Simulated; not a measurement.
# BaTiO3 with a defect (Mg on a Ba site): a single-point run

The task is a single point on BaTiO3 with a defect (Mg on a Ba site) that gives the gradients at the nuclei.

Computed with an electronic-structure code (DFT, PBE, plane-wave PAW, default files, scalar-relativistic, unless a step's input says otherwise).

## Step 1: The system as given

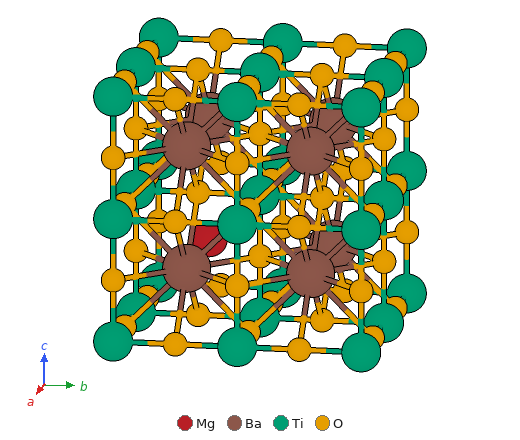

The starting structure, seen slightly off an axis (magnesium red, barium brown, titanium teal, oxygen amber). Atoms on the faces are drawn again on the opposite ones.

As a file:

```
Mg Ba Ti O
1.0
     8.01200    0.00000    0.00000
     0.00000    8.01200    0.00000
     0.00000    0.00000    8.01200
Mg Ba Ti O
1 7 8 24
Direct
  0.25000 0.25000 0.25000
  0.25000 0.25000 0.75000
  0.25000 0.75000 0.25000
  0.25000 0.75000 0.75000
  0.75000 0.25000 0.25000
  0.75000 0.25000 0.75000
  0.75000 0.75000 0.25000
  0.75000 0.75000 0.75000
  0.00000 0.00000 0.00000
  0.00000 0.00000 0.50000
  0.00000 0.50000 0.00000
  0.00000 0.50000 0.50000
  0.50000 0.00000 0.00000
  0.50000 0.00000 0.50000
  0.50000 0.50000 0.00000
  0.50000 0.50000 0.50000
  0.25000 0.00000 0.00000
  0.25000 0.00000 0.50000
  0.25000 0.50000 0.00000
  0.25000 0.50000 0.50000
  0.75000 0.00000 0.00000
  0.75000 0.00000 0.50000
  0.75000 0.50000 0.00000
  0.75000 0.50000 0.50000
  0.00000 0.25000 0.00000
  0.00000 0.25000 0.50000
  0.00000 0.75000 0.00000
  0.00000 0.75000 0.50000
  0.50000 0.25000 0.00000
  0.50000 0.25000 0.50000
  0.50000 0.75000 0.00000
  0.50000 0.75000 0.50000
  0.00000 0.00000 0.25000
  0.00000 0.00000 0.75000
  0.00000 0.50000 0.25000
  0.00000 0.50000 0.75000
  0.50000 0.00000 0.25000
  0.50000 0.00000 0.75000
  0.50000 0.50000 0.25000
  0.50000 0.50000 0.75000
```

## Step 2: The run

File input.yaml:

```yaml
crystal:
  lattice:
    - [8.012, 0.0, 0.0]
    - [0.0, 8.012, 0.0]
    - [0.0, 0.0, 8.012]
  atoms:
    - { symbol: Mg, position: [0.25, 0.25, 0.25], spin: 2.0 }
    - { symbol: Ba, position: [0.25, 0.25, 0.75] }
    - { symbol: Ba, position: [0.25, 0.75, 0.25] }
    - { symbol: Ba, position: [0.25, 0.75, 0.75] }
    - { symbol: Ba, position: [0.75, 0.25, 0.25] }
    - { symbol: Ba, position: [0.75, 0.25, 0.75] }
    - { symbol: Ba, position: [0.75, 0.75, 0.25] }
    - { symbol: Ba, position: [0.75, 0.75, 0.75] }
    - { symbol: Ti, position: [0.0, 0.0, 0.0] }
    - { symbol: Ti, position: [0.0, 0.0, 0.5] }
    - { symbol: Ti, position: [0.0, 0.5, 0.0] }
    - { symbol: Ti, position: [0.0, 0.5, 0.5] }
    - { symbol: Ti, position: [0.5, 0.0, 0.0] }
    - { symbol: Ti, position: [0.5, 0.0, 0.5] }
    - { symbol: Ti, position: [0.5, 0.5, 0.0] }
    - { symbol: Ti, position: [0.5, 0.5, 0.5] }
    - { symbol: O, position: [0.25, 0.0, 0.0] }
    - { symbol: O, position: [0.25, 0.0, 0.5] }
    - { symbol: O, position: [0.25, 0.5, 0.0] }
    - { symbol: O, position: [0.25, 0.5, 0.5] }
    - { symbol: O, position: [0.75, 0.0, 0.0] }
    - { symbol: O, position: [0.75, 0.0, 0.5] }
    - { symbol: O, position: [0.75, 0.5, 0.0] }
    - { symbol: O, position: [0.75, 0.5, 0.5] }
    - { symbol: O, position: [0.0, 0.25, 0.0] }
    - { symbol: O, position: [0.0, 0.25, 0.5] }
    - { symbol: O, position: [0.0, 0.75, 0.0] }
    - { symbol: O, position: [0.0, 0.75, 0.5] }
    - { symbol: O, position: [0.5, 0.25, 0.0] }
    - { symbol: O, position: [0.5, 0.25, 0.5] }
    - { symbol: O, position: [0.5, 0.75, 0.0] }
    - { symbol: O, position: [0.5, 0.75, 0.5] }
    - { symbol: O, position: [0.0, 0.0, 0.25] }
    - { symbol: O, position: [0.0, 0.0, 0.75] }
    - { symbol: O, position: [0.0, 0.5, 0.25] }
    - { symbol: O, position: [0.0, 0.5, 0.75] }
    - { symbol: O, position: [0.5, 0.0, 0.25] }
    - { symbol: O, position: [0.5, 0.0, 0.75] }
    - { symbol: O, position: [0.5, 0.5, 0.25] }
    - { symbol: O, position: [0.5, 0.5, 0.75] }
kpoints:
  mp_grid: { grid: [3, 3, 3] }
scf:
  occupations: { method: fermi_dirac, width: 0.01 }
  max_iter: 100
hamiltonian:
  xc: pbe
  pseudopotentials: { kind: paw }
output:
  forces: true
  stress: true
  populations: true
  efg:
    quadrupole_moments_barn: { Mg: 0.1994, Ba: 0.236, Ti: 0.247, O: -0.02558 }
    contact_densities: true
```

The run is started by

```bash
dft run input.yaml --threads 1 --pin off --max-ram 3072MiB --backend cpu --events-out ev --progress --plain --runs-dir out
```

Log:

```text
Error: inconsistent input (magnetization.spin_polarized): false but per-atom `spin:`, `per_species`, `initial_magnetization`, `magnetic_field`, or `spin_locking` is set
```

It took 0.03 s on 1 thread of Arm Neoverse V2, shared host; peak memory 0.03 GiB.

## Step 3: Diagnosis

The run ended at the input check. It says: «inconsistent input (magnetization.spin_polarized): false but per-atom `spin:`, `per_species`, `initial_magnetization`, `magnetic_field`, or `spin_locking` is set»

Starting moments are given, but spin polarisation is off.

The cure: make the spin settings agree.

## Step 4: Again, with the input mended

Besides the cure, the input differs in scf.max_iter.

input.yaml, as its differences from that of step 2:

```diff
@@ -6,3 +6,3 @@
   atoms:
-    - { symbol: Mg, position: [0.25, 0.25, 0.25], spin: 2.0 }
+    - { symbol: Mg, position: [0.25, 0.25, 0.25] }
     - { symbol: Ba, position: [0.25, 0.25, 0.75] }
@@ -50,3 +50,2 @@
   occupations: { method: fermi_dirac, width: 0.01 }
-  max_iter: 100
 hamiltonian:
```

The run is started by

```bash
dft run input.yaml --threads 1 --pin off --max-ram 3072MiB --backend cpu --events-out ev --progress --plain --runs-dir out
```

Excerpt of the output:

```text
[...]
Basis set: ecut = 420 eV, 10059 PW (Γ), exchange–correlation on 108×108×108 points (8 copies of the dense FFT grid, shifted against one another)
[...]
k-points: 4 of 27
[...]
SCF iter   1: F=—  HF=-77247.435791 eV  |F-HF|=—  |Δ(HF+E_count)|=         —  Δρ=1.97e-3  dr2=1.82e-2  ethr=1.77e-3  ⟨swp⟩=5.2  Hψ=3133  notcnv=0  defer=23
preconditioner: auto → Resta (q_TF=auto, 2.521 Å⁻¹)  ε∞=6.0  [insulator: Δε(μ)=1.795 eV  Ē_g=11.497 eV  σ=0.010 eV  W_gap=1.00  n_scr=146 (ndim 8)  ℏωp=25.8 eV  f_vac=0.000  D(μ)=0.00/eV (n_scr^D=0)  ε∞_Penn≈6.0]
SCF iter   2: F=—  HF=-77247.432064 eV  |F-HF|=—  |Δ(HF+E_count)|=   3.73e-3  Δρ=9.08e-4  dr2=4.16e-3  ethr=5.68e-6  ⟨swp⟩=2.0  Hψ=1584  notcnv=0  defer=136
[...]
SCF iter   6: F=—  HF=-77247.439257 eV  |F-HF|=—  |Δ(HF+E_count)|=   7.01e-8  Δρ=8.29e-6  dr2=5.15e-7  ethr=1.42e-9  ⟨swp⟩=2.5  Hψ=1244  notcnv=0  defer=136
SCF iter   7: F=-77247.439257 eV  HF=-77247.439257 eV  |F-HF|=1.99e-8  |Δ(HF+E_count)|=   1.02e-7  Δρ=3.77e-6  dr2=3.98e-8  ethr=3.13e-11  ⟨swp⟩=12.8  Hψ=4439  notcnv=0
[...]
SCF converged after 7 iterations
Free energy (F): -77247.439257 eV
[...]
E sigma→0 (E₀):  -77247.439257 eV
Fermi energy:    10.702071 eV
[...]
  P = ⅓ Tr σ = -0.8790 GPa (-8.790 kbar)
[...]
```

It took 55 s on 1 thread of Arm Neoverse V2, shared host; peak memory 1.1 GiB.

Site by site (atoms counted from 1):

```
site              atoms  distance from the defect (Å)  V_zz (10²¹ V/m²)     η      C_Q (MHz)
  Mg                  1                          0.00              0.00     –       0 (²⁵Mg)
 O17  17, 18, 19, 20, …                          2.83              2.06  0.89    -1.28 (¹⁷O)
  Ti   9, 10, 11, 12, …                          3.47              0.12  0.00   0.720 (⁴⁹Ti)
 Ba2            2, 3, 5                          4.01             -1.16  0.00  -6.63 (¹³⁷Ba)
 O21  21, 22, 23, 24, …                          4.91              2.59  0.05    -1.60 (¹⁷O)
 Ba4            4, 6, 7                          5.67             -0.48  0.00  -2.72 (¹³⁷Ba)
 Ba8                  8                          6.94              0.00     –      0 (¹³⁷Ba)
```

Conventions: |V_zz| ≥ |V_yy| ≥ |V_xx|, η = (V_xx − V_yy)/V_zz, C_Q = eQV_zz/h. Quadrupole moments are those of Pyykkö's year-2017 table.

## Step 5: What came out

| quantity | value |
| --- | --- |
| first try | refused |
| cause | moments without spin polarisation |
| second try | converged, 7 SCF cycles |
| energy (zero set by the potentials) | -77247.4393 eV |
| pressure | -0.88 GPa |
| gap on the mesh | 1.80 eV |
| largest force | 0.361 eV/Å |
| largest V_zz in size | 2.59 × 10²¹ V/m² at O21 |

What this shows: The mended input goes through in 7 SCF cycles. The largest force in the second run is 0.361 eV/Å, so the atoms are not at their relaxed places.

These are semilocal Kohn-Sham gaps, which aren't the measured quantity. Such gaps usually fall short of the measured ones.
